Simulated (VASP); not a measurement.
# ZnSe (Stilleite) with rev-vdW-DF2: from relaxation to properties, part 4 of 5

Wanted: the relaxed cell of ZnSe (Stilleite) and its properties. The start is a cell from a database of measured crystal structures.

VASP 6.6.1, plane waves and PAW; the level of theory is named at each step.

Still holding for the runs below: Spin-orbit coupling is off here; it would split degenerate levels, and it lifts a valence top of Se p states by about 0.1 eV.

So far, gap on the k-mesh (eV): step 2 (full relaxation (rev-vdW-DF2)) 1.11; step 6 (total and projected DOS (rev-vdW-DF2)) 1.11; step 7 (independent-particle dielectric function (rev-vdW-DF2)) 1.11; step 9 (starting orbitals for the hybrid, PBEsol) 1.10.

## (10) Band structure (HSE06)

This step: HSE06; plane waves and PAW (Zn, Se) (VASP 6.6.1).

HSE06 mixes in a quarter of exact exchange at short range, at far higher cost; in semiconductors this cures much of the gap error, while metals seldom gain.

Contents of INCAR:

```
SYSTEM = ZnSe
PREC = Accurate
ENCUT = 400
EDIFF = 1E-06
NELM = 100
ISMEAR = 0
SIGMA = 0.05
LREAL = .FALSE.
ALGO = Normal
LHFCALC = .TRUE.
AEXX = 0.25
GGA = PE
HFSCREEN = 0.2
LASPH = .TRUE.
NBANDS = 15
PRECFOCK = Fast
LORBIT = 11
LWAVE = .FALSE.
LCHARG = .FALSE.
KPAR = 2
```

Contents of POSCAR:

```
ZnSe
1.0
    0.0000000000      2.8464735137      2.8464735137
    2.8464735137      0.0000000000      2.8464735137
    2.8464735137      2.8464735137      0.0000000000
Zn Se
1 1
Direct
    0.0000000000      0.0000000000      0.0000000000
    0.2500000000      0.2500000000      0.2500000000
```

Contents of KPOINTS:

```
Automatic mesh
0
Gamma
4 4 4
0 0 0
```

Contents of KPOINTS_OPT:

```
Line mode
6
Line-mode
Reciprocal
  0.00000000   0.00000000   0.00000000 GAMMA
  0.50000000   0.00000000   0.50000000 X

  0.50000000   0.00000000   0.50000000 X
  0.50000000   0.25000000   0.75000000 W

  0.50000000   0.25000000   0.75000000 W
  0.37500000   0.37500000   0.75000000 K

  0.37500000   0.37500000   0.75000000 K
  0.00000000   0.00000000   0.00000000 GAMMA

  0.00000000   0.00000000   0.00000000 GAMMA
  0.50000000   0.50000000   0.50000000 L

  0.50000000   0.50000000   0.50000000 L
  0.62500000   0.25000000   0.62500000 U

  0.62500000   0.25000000   0.62500000 U
  0.50000000   0.25000000   0.75000000 W

  0.50000000   0.25000000   0.75000000 W
  0.50000000   0.50000000   0.50000000 L

  0.50000000   0.50000000   0.50000000 L
  0.37500000   0.37500000   0.75000000 K

  0.62500000   0.25000000   0.62500000 U
  0.50000000   0.00000000   0.50000000 X
```

Potentials, in the order of the species: Zn and Se (PBE family, release 64).

The WAVECAR or CHGCAR of an earlier step is read.

Launch:

```bash
> mpirun -np 2 vasp_std
```

The program printed:

```text
[banner, memory and clock lines left out]
running    2 mpi-ranks, on    1 nodes
 distrk:  each k-point on    1 cores,    2 groups
 distr:  one band on    1 cores,    1 groups

 POSCAR found type information on POSCAR ZnSe
 POSCAR found :  2 types and       2 ions
 LDA part: xc-table for (Slater+PW92), standard interpolation
 found WAVECAR, reading the header
 POSCAR, INCAR and KPOINTS ok, starting setup
 FFT: planning ... GRIDC
 FFT: planning ... GRID_SOFT
 FFT: planning ... GRID
 reading WAVECAR
 the WAVECAR file was read successfully
 initial charge from wavefunction
 entering main loop
       N       E                     dE             d eps       ncg     rms          rms(c)
DAV:   1    -0.743087835516E+01   -0.74309E+01   -0.88695E-01   289   0.266E+01    0.234E+00
DAV:   2    -0.739811927261E+01    0.32759E-01   -0.21901E-01   282   0.935E+00    0.121E+00
DAV:   3    -0.739721257397E+01    0.90670E-03   -0.23951E-02   303   0.249E+00    0.791E-01
DAV:   4    -0.739674752884E+01    0.46505E-03   -0.21522E-03   240   0.513E-01    0.472E-01
DAV:   5    -0.739664212785E+01    0.10540E-03   -0.37524E-04   307   0.166E-01    0.280E-01
DAV:   6    -0.739662103807E+01    0.21090E-04   -0.57190E-05   261   0.677E-02    0.159E-01
DAV:   7    -0.739661017973E+01    0.10858E-04   -0.54693E-06   268   0.223E-02    0.883E-02
DAV:   8    -0.739660634060E+01    0.38391E-05   -0.23341E-06   261   0.112E-02    0.476E-02
DAV:   9    -0.739660550368E+01    0.83692E-06   -0.89550E-07   211   0.683E-03
   1 F= -.73966055E+01 E0= -.73966055E+01  d E =-.133126E-17
 Start KPOINTS_OPT (optional k-point list driver)
k-point batch [1-8\60]
       N       E                     dE             ncg
DAV:   1     0.413346415651E+02   -0.26591E+04      240
DAV:   2    -0.775034690979E+03   -0.81637E+03      261
DAV:   3    -0.829209534884E+03   -0.54175E+02      289
DAV:   4    -0.830009042453E+03   -0.79951E+00      303
DAV:   5    -0.830014381198E+03   -0.53387E-02      324
DAV:   6    -0.830014421357E+03   -0.40159E-04      317
DAV:   7    -0.830014421764E+03   -0.40726E-06      239
[...]
k-point batch [57-60\60]
       N       E                     dE             ncg
DAV:   1     0.238037239776E+04   -0.21876E+04      120
DAV:   2     0.199302386154E+04   -0.38735E+03      141
DAV:   3     0.196791332108E+04   -0.25111E+02      141
DAV:   4     0.196754784974E+04   -0.36547E+00      162
DAV:   5     0.196754544028E+04   -0.24095E-02      176
DAV:   6     0.196754542336E+04   -0.16925E-04      162
DAV:   7     0.196754542320E+04   -0.15454E-06      130
```

It took 9.1 min on 2 MPI ranks of AMD EPYC 7R43, shared host; peak memory 0.42 GiB; 16 min of CPU time.

From OUTCAR (step 10):

```text
   k-points           NKPTS =      8   k-points in BZ     NKDIM =     64   number of bands    NBANDS=     15

   NELECT =      18.0000    total number of electrons

  exchange ACFDT corr.  =         0.00000000  see jH, gK, PRB 81, 115126

 E-fermi :   1.1433

 k-point     1 :       0.0000    0.0000    0.0000
  band No.  band energies     occupation
    ...
      5      -6.9829      2.00000
      6      -6.9829      2.00000
      7       0.8494      2.00000
      8       0.8494      2.00000
      9       0.8494      2.00000
     10       3.2336      0.00000
     11       7.8144      0.00000
     12       7.8144      0.00000
     13       7.8144      0.00000
     14      12.1087      0.00000
    ...

 POSITION                                       TOTAL-FORCE (eV/Angst)
 -----------------------------------------------------------------------------------
      0.00000      0.00000      0.00000        -0.000000     -0.000000     -0.000000
      1.42324      1.42324      1.42324         0.000000      0.000000      0.000000
 -----------------------------------------------------------------------------------
    total drift:                               -0.000294     -0.000184     -0.000229

  FREE ENERGIE OF THE ION-ELECTRON SYSTEM (eV)
  ---------------------------------------------------
  free  energy   TOTEN  =        -7.3966055037 eV

  energy  without entropy=       -7.3966055037  energy(sigma->0) =       -7.39660550

[... 7 parts as in an earlier step ...]

[... 9 further parts left out ...]
```

The k-mesh is coarse for exact exchange; levels may shift by about 0.1 eV on a finer one.

Numbers from this step:

- SCF cycles: 9
- free energy (TOTEN): -7.397 eV
- Fermi energy: 1.143 eV
- least gap on mesh and path: 2.384 eV
- least direct gap on mesh and path: 2.384 eV

Electronic bands along the path, in eV, zero at the valence-band top; v1 is the highest filled band, c1 the lowest empty one:

| point | v4 | v3 | v2 | v1 | c1 | c2 | c3 | c4 |
| --- | --- | --- | --- | --- | --- | --- | --- | --- |
| Γ | -7.83 | 0.00 | 0.00 | 0.00 | 2.38 | 6.96 | 6.96 | 6.96 |
| X | -7.61 | -5.06 | -2.26 | -2.26 | 3.91 | 4.52 | 12.09 | 12.74 |
| W | -7.50 | -4.85 | -2.93 | -2.71 | 6.45 | 6.84 | 8.19 | 8.79 |
| K | -7.54 | -4.91 | -3.22 | -1.85 | 4.60 | 6.75 | 10.25 | 10.59 |
| Γ | -7.83 | 0.00 | 0.00 | 0.00 | 2.38 | 6.96 | 6.96 | 6.96 |
| L | -7.65 | -5.44 | -0.89 | -0.89 | 3.65 | 7.51 | 7.51 | 9.73 |
| U | -7.54 | -4.91 | -3.22 | -1.85 | 4.60 | 6.75 | 10.25 | 10.59 |
| W | -7.50 | -4.85 | -2.93 | -2.71 | 6.45 | 6.84 | 8.19 | 8.79 |
| L | -7.65 | -5.44 | -0.89 | -0.89 | 3.65 | 7.51 | 7.51 | 9.73 |
| K | -7.54 | -4.91 | -3.22 | -1.85 | 4.60 | 6.75 | 10.25 | 10.59 |
| jump to U | -7.54 | -4.91 | -3.22 | -1.85 | 4.60 | 6.75 | 10.25 | 10.59 |
| X | -7.61 | -5.06 | -2.26 | -2.26 | 3.91 | 4.52 | 12.09 | 12.74 |

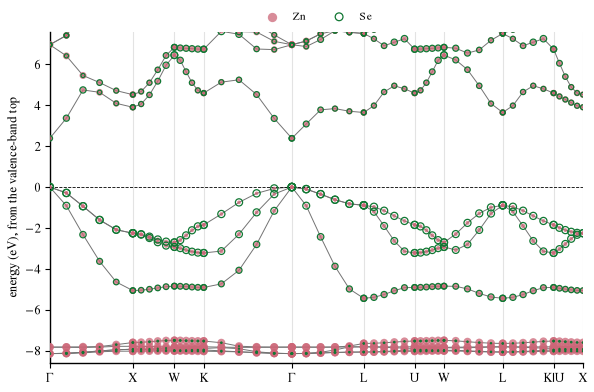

Electronic bands along the path; dots are coloured as in the legend, and their area grows with the weight.

The gap moves by +1.28 eV against rev-vdW-DF2, which ran on another mesh.

## (11) Band structure (TB-mBJ)

This step: TB-mBJ; plane waves and PAW (Zn, Se) (VASP 6.6.1).

The mesh alone shows little of the dispersion and can miss band extrema, so KPOINTS_OPT adds a path through the symmetry points after the self-consistent cycle. TB-mBJ is a local potential fitted to gaps: it costs far less than a hybrid but gives no energy.

Contents of INCAR:

```
SYSTEM = ZnSe
PREC = Accurate
ENCUT = 400
EDIFF = 1E-06
NELM = 150
ISMEAR = 0
SIGMA = 0.05
LREAL = .FALSE.
ALGO = Normal
METAGGA = MBJ
LASPH = .TRUE.
NBANDS = 21
LORBIT = 11
LWAVE = .FALSE.
LCHARG = .FALSE.
KPAR = 2
```

POSCAR is that of step 10.

Contents of KPOINTS:

```
Automatic mesh
0
Gamma
8 8 8
0 0 0
```

KPOINTS_OPT: that of step 10 with these lines changed.

```diff
@@ -1,3 +1,3 @@
 Line mode
-6
+16
 Line-mode
```

Launch:

```bash
> mpirun -np 2 vasp_std
```

The program printed:

```text
[banner, memory and clock lines left out]
running    2 mpi-ranks, on    1 nodes
 distrk:  each k-point on    1 cores,    2 groups
 distr:  one band on    1 cores,    1 groups

 POSCAR found type information on POSCAR ZnSe
 POSCAR found :  2 types and       2 ions
 [... a notice as in an earlier step ...]

 LDA part: xc-table for (None), standard interpolation
 POSCAR, INCAR and KPOINTS ok, starting setup
 FFT: planning ... GRIDC
 FFT: planning ... GRID_SOFT
 FFT: planning ... GRID
 WAVECAR not read
 entering main loop
       N       E                     dE             d eps       ncg     rms          rms(c)
DAV:   1     0.316770402392E+03    0.31677E+03   -0.69007E+03  1231   0.794E+02
DAV:   2     0.228366016201E+03   -0.88404E+02   -0.80993E+02  1263   0.196E+02
DAV:   3     0.221470565803E+03   -0.68955E+01   -0.68180E+01  1440   0.547E+01
DAV:   4     0.221402486052E+03   -0.68080E-01   -0.68054E-01  1406   0.542E+00
DAV:   5     0.221402304891E+03   -0.18116E-03   -0.18116E-03  1416   0.280E-01    0.924E+00
DAV:   6     0.221642795774E+03    0.24049E+00   -0.13030E+01  1380   0.902E+01    0.114E+01
DAV:   7     0.222721559922E+03    0.10788E+01   -0.19761E+00  1473   0.163E+01    0.738E+00
DAV:   8     0.222896859924E+03    0.17530E+00   -0.35965E-01  1446   0.931E+00    0.360E+00
DAV:   9     0.223609738043E+03    0.71288E+00   -0.16232E-01  1415   0.520E+00    0.767E-01
DAV:  10     0.223823094817E+03    0.21336E+00   -0.10339E-01  1392   0.480E+00    0.999E-01
DAV:  11     0.223967233871E+03    0.14414E+00   -0.98170E-03  1413   0.570E-01    0.829E-01
DAV:  12     0.223933574974E+03   -0.33659E-01   -0.43411E-03  1374   0.102E+00    0.366E-01
DAV:  13     0.224023517175E+03    0.89942E-01   -0.29203E-03  1353   0.295E-01    0.249E-01
DAV:  14     0.224012221372E+03   -0.11296E-01   -0.14891E-03  1383   0.287E-01    0.268E-01
DAV:  15     0.224082014748E+03    0.69793E-01   -0.56261E-04  1318   0.153E-01    0.590E-01
DAV:  16     0.224001184722E+03   -0.80830E-01   -0.14809E-03  1263   0.266E-01    0.465E-01
DAV:  17     0.224037621174E+03    0.36436E-01   -0.90238E-04  1308   0.245E-01    0.172E-01
DAV:  18     0.224063740605E+03    0.26119E-01   -0.94735E-04  1263   0.145E-01    0.106E-01
DAV:  19     0.224078656488E+03    0.14916E-01   -0.62965E-05  1428   0.532E-02    0.110E-01
DAV:  20     0.224085923996E+03    0.72675E-02   -0.23476E-05  1359   0.457E-02    0.130E-01
DAV:  21     0.224095894705E+03    0.99707E-02   -0.30331E-05  1316   0.240E-02    0.905E-02
DAV:  22     0.224104172186E+03    0.82775E-02   -0.23069E-05  1381   0.217E-02    0.787E-02
DAV:  23     0.224124480369E+03    0.20308E-01   -0.10578E-04  1288   0.483E-02    0.340E-03
DAV:  24     0.224125197775E+03    0.71741E-03   -0.45583E-05  1418   0.497E-02    0.337E-02
DAV:  25     0.224127841349E+03    0.26436E-02   -0.48139E-06  1363   0.149E-02    0.148E-02
DAV:  26     0.224128307004E+03    0.46566E-03   -0.18929E-06  1293   0.891E-03    0.117E-02
DAV:  27     0.224129071417E+03    0.76441E-03   -0.71338E-08   734   0.223E-03    0.658E-03
DAV:  28     0.224129122898E+03    0.51481E-04   -0.57572E-08   719   0.198E-03    0.677E-03
DAV:  29     0.224130078210E+03    0.95531E-03   -0.12483E-07   729   0.228E-03    0.130E-03
DAV:  30     0.224130330246E+03    0.25204E-03   -0.76793E-08   709   0.184E-03    0.688E-04
DAV:  31     0.224130791530E+03    0.46128E-03   -0.41495E-08   724   0.159E-03    0.123E-03
DAV:  32     0.224130745075E+03   -0.46455E-04   -0.25501E-08   694   0.106E-03    0.214E-04
DAV:  33     0.224130678419E+03   -0.66657E-04   -0.14382E-08   714   0.651E-04    0.158E-04
DAV:  34     0.224130680549E+03    0.21301E-05   -0.19774E-09   694   0.337E-04    0.346E-04
DAV:  35     0.224130636455E+03   -0.44094E-04   -0.49660E-10   714   0.207E-04    0.134E-04
DAV:  36     0.224130586192E+03   -0.50262E-04   -0.13225E-09   699   0.175E-04    0.426E-05
DAV:  37     0.224130555308E+03   -0.30885E-04   -0.45057E-10   714   0.107E-04    0.107E-04
DAV:  38     0.224130559610E+03    0.43022E-05   -0.98761E-11   684   0.656E-05    0.562E-05
DAV:  39     0.224130559269E+03   -0.34051E-06   -0.13552E-11   699   0.265E-05
   1 F= 0.22413056E+03 E0= 0.22413056E+03  d E =-.405478E-19
 Start KPOINTS_OPT (optional k-point list driver)
k-point batch [1-29\160]
       N       E                     dE             ncg
DAV:   1     0.109875118438E+04   -0.11162E+05     1223
DAV:   2    -0.164714151619E+04   -0.27459E+04     1281
DAV:   3    -0.185848958553E+04   -0.21135E+03     1405
DAV:   4    -0.186053518164E+04   -0.20456E+01     1471
DAV:   5    -0.186054153313E+04   -0.63515E-02     1401
DAV:   6    -0.186054157674E+04   -0.43619E-04     1490
DAV:   7    -0.186054157714E+04   -0.39129E-06     1174
[...]
k-point batch [146-160\160]
       N       E                     dE             ncg
DAV:   1     0.844133256431E+04   -0.83660E+04      651
DAV:   2     0.705024670442E+04   -0.13911E+04      658
DAV:   3     0.694396616815E+04   -0.10628E+03      792
DAV:   4     0.694293727504E+04   -0.10289E+01      720
DAV:   5     0.694293387271E+04   -0.34023E-02      715
DAV:   6     0.694293384531E+04   -0.27401E-04      738
DAV:   7     0.694293384503E+04   -0.28562E-06      595
```

Run time: 85 s. Hardware: 2 MPI ranks; peak memory 0.29 GiB; 2.5 min of CPU time.

OUTCAR, selected parts (step 11):

```text
   NELECT =      18.0000    total number of electrons

 E-fermi :   2.0406

 k-point     1 :       0.0000    0.0000    0.0000
  band No.  band energies     occupation
    ...
      5      -3.9956      2.00000
      6      -3.9956      2.00000
      7       1.7407      2.00000
      8       1.7407      2.00000
      9       1.7412      2.00000
     10       4.4657      0.00000
     11       8.4048      0.00000
     12       8.4048      0.00000
     13       8.4122      0.00000
     14      13.0885      0.00000
    ...

  Total      -82.9708978    -82.9708978    -82.9708978      0.0000000      0.0000000     -0.0000000
  in kB    -2881.9400019  -2881.9400019  -2881.9400019      0.0000000      0.0000000     -0.0000000
  external PRESSURE =   -2881.9400019 kB  Pullay stress =       0.0000000 kB

 POSITION                                       TOTAL-FORCE (eV/Angst)
 -----------------------------------------------------------------------------------
      0.00000      0.00000      0.00000         0.000000      0.000000      0.000000
      1.42324      1.42324      1.42324        -0.000000     -0.000000     -0.000000
 -----------------------------------------------------------------------------------
    total drift:                                0.000497      0.000497      0.000498

  FREE ENERGIE OF THE ION-ELECTRON SYSTEM (eV)
  ---------------------------------------------------
  free  energy   TOTEN  =       224.1305592693 eV

  energy  without entropy=      224.1305592693  energy(sigma->0) =      224.13055927

[... 8 parts as in an earlier step ...]

[... 9 further parts left out ...]
```

This functional is a potential without an energy, so its energies, forces and stress mean nothing and are not read.

Numbers from this step:

| Item | Value |
| --- | --- |
| SCF cycles | 39 |
| bands | 21 |
| irreducible k-points | 29 |
| Fermi energy | 2.041 eV |
| least gap on mesh and path | 2.724 eV |
| least direct gap on mesh and path | 2.724 eV |

Electronic bands along the path, in eV, zero at the valence-band top; v1 is the highest filled band, c1 the lowest empty one:

| point | v4 | v3 | v2 | v1 | c1 | c2 | c3 | c4 |
| --- | --- | --- | --- | --- | --- | --- | --- | --- |
| Γ | -5.74 | 0.00 | 0.00 | 0.00 | 2.72 | 6.66 | 6.66 | 6.67 |
| X | -5.59 | -4.17 | -1.94 | -1.94 | 3.97 | 4.40 | 11.69 | 12.33 |
| W | -5.50 | -4.06 | -2.45 | -2.31 | 6.18 | 6.40 | 7.97 | 8.40 |
| K | -5.53 | -4.10 | -2.72 | -1.58 | 4.55 | 6.39 | 9.75 | 9.99 |
| Γ | -5.74 | 0.00 | 0.00 | 0.00 | 2.72 | 6.66 | 6.66 | 6.67 |
| L | -5.62 | -4.63 | -0.76 | -0.76 | 3.74 | 7.11 | 7.11 | 9.64 |
| U | -5.53 | -4.10 | -2.72 | -1.58 | 4.55 | 6.39 | 9.75 | 9.99 |
| W | -5.50 | -4.06 | -2.45 | -2.31 | 6.18 | 6.40 | 7.97 | 8.40 |
| L | -5.62 | -4.63 | -0.76 | -0.76 | 3.74 | 7.11 | 7.11 | 9.64 |
| K | -5.53 | -4.10 | -2.72 | -1.58 | 4.55 | 6.39 | 9.75 | 9.99 |
| jump to U | -5.53 | -4.10 | -2.72 | -1.58 | 4.55 | 6.39 | 9.75 | 9.99 |
| X | -5.59 | -4.17 | -1.94 | -1.94 | 3.97 | 4.40 | 11.69 | 12.33 |

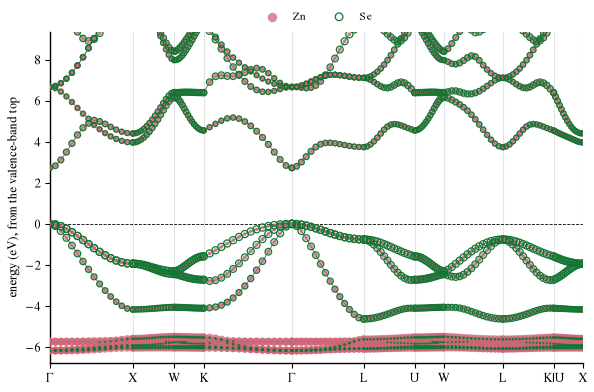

Electronic bands along the path; dots are coloured as in the legend, and their area grows with the weight.

The gap moves by +1.62 eV against rev-vdW-DF2.

(Part 4 of 5 ends here.)

[Lines on the potential files, build, host, timing and source positions are cut from VASP's logs without a mark.]

[Logs are printed without paths, hosts, clocks, repeated set-up lines and the standing remarks that a program may print on its own settings, such as how far it seeks lower states.]

[Hosts, paths, dates, database ids (printed as entryN), source tags and the programs' standing remarks are cut or masked in the printed files.]

[A measured line is paired with the nearest computed mode of its activity, which favours agreement.]

[In band tables of VASP the shares of atoms and orbitals are scaled to a sum of 1 inside the atoms' spheres.]
